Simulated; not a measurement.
System: Rb2CoF6, space group I4/mmm.

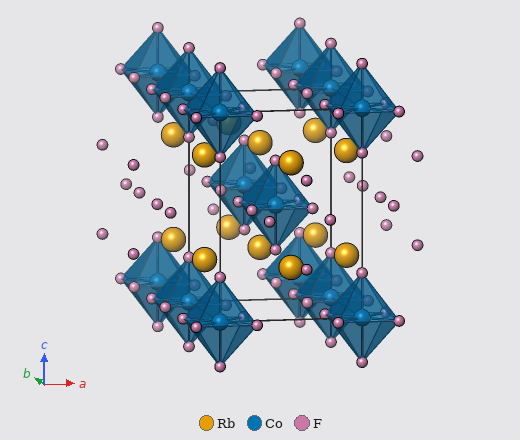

The structure (rubidium orange, cobalt blue, fluorine pink). 1×2×1 conventional cells are drawn. Some periodic images of atoms are drawn too.

```xyz
9
Lattice="-2.9399 2.9399 4.2779 2.9399 -2.9399 4.2779 2.9399 2.9399 -4.2779" Properties=species:S:1:pos:R:3 pbc="T T T"
Rb    0.0000    2.9399    2.1389
Rb    2.9399    0.0000    2.1389
Co    0.0000    0.0000    0.0000
F    -1.6825    1.6825    4.2779
F     1.2574    1.2574    0.0000
F     1.6825    1.6825    4.2779
F     1.6825   -1.6825    4.2779
F     0.0000    0.0000    1.8205
F     0.0000    0.0000    6.7353
```

Level of theory: PBEsol with U = 3.5 eV on Co d; plane-wave spin-polarised DFT, collinear, default PAW files, self-consistent single point. Run with cutoff 420 eV, 8×8×8 k-mesh, Fermi-Dirac occupations, smearing width 0.05 eV, initial order ferro +, supercell matrix ([1, 0, 0], [0, 1, 0], [0, 0, 1]), start orbitals atoms, PAW set soft 2, starting moments 0 0 3 0 0 0 0 0 0 μB. The run is spin-polarised. Functional: PBEsol with U = 3.5 eV on Co d. The cell is a computed entry of a database, at its computed volume; whether it is the phase that this substance takes at low temperature was not checked, so the results belong to this structure alone.

**Question.** What does the calculation give for the site moment?

The site moments add up to 0.89 μB, near the cell's 1.00 μB; the rest lies between the atoms. Symmetry leaves 4 kinds of site among the 9 atoms, and equivalent atoms carry values of equal size. Of the site moment by atom, the largest in size is 0.869 μB, on Co3.

Site moment by atom:

| atom | site moment (μB) |
| --- | --- |
| Rb1 | 0.001 |
| Rb2 | 0.001 |
| Co3 | 0.869 |
| F4 | 0.012 |
| F5 | 0.012 |
| F6 | 0.012 |
| F7 | 0.012 |
| F8 | -0.013 |
| F9 | -0.013 |

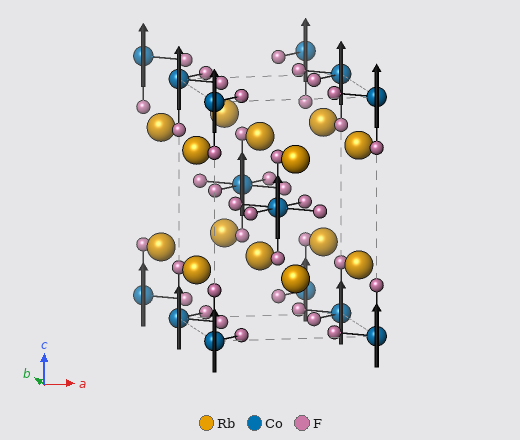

Site moment as arrows, the longest 0.869 μB. Up and down stand for the sign. Arrows give size and sign along the axis of quantisation, drawn up and down the page. 1×2×1 conventional cells are drawn.

Run time: 9.7 min on 8 threads of Arm Neoverse V1, shared host (SCF, PBEsol+U, spin-polarised, Rb2CoF6, 9 atoms, k-mesh 8×8×8, cutoff 420 eV).

[Logs and program files are shortened in this print: banners, set-up blocks, solver, clock and traceback lines can be left out without a mark of their own.]

[Logs are printed without paths, hosts, clocks, repeated set-up lines and the standing remarks that a program may print on its own settings, such as how far it seeks lower states.]

[Hosts, paths, dates, database ids (printed as entryN), source tags and the programs' standing remarks are cut or masked in the printed files.]

[Where a cell is said to come from a database of computed structures, the database is the Materials Project.]
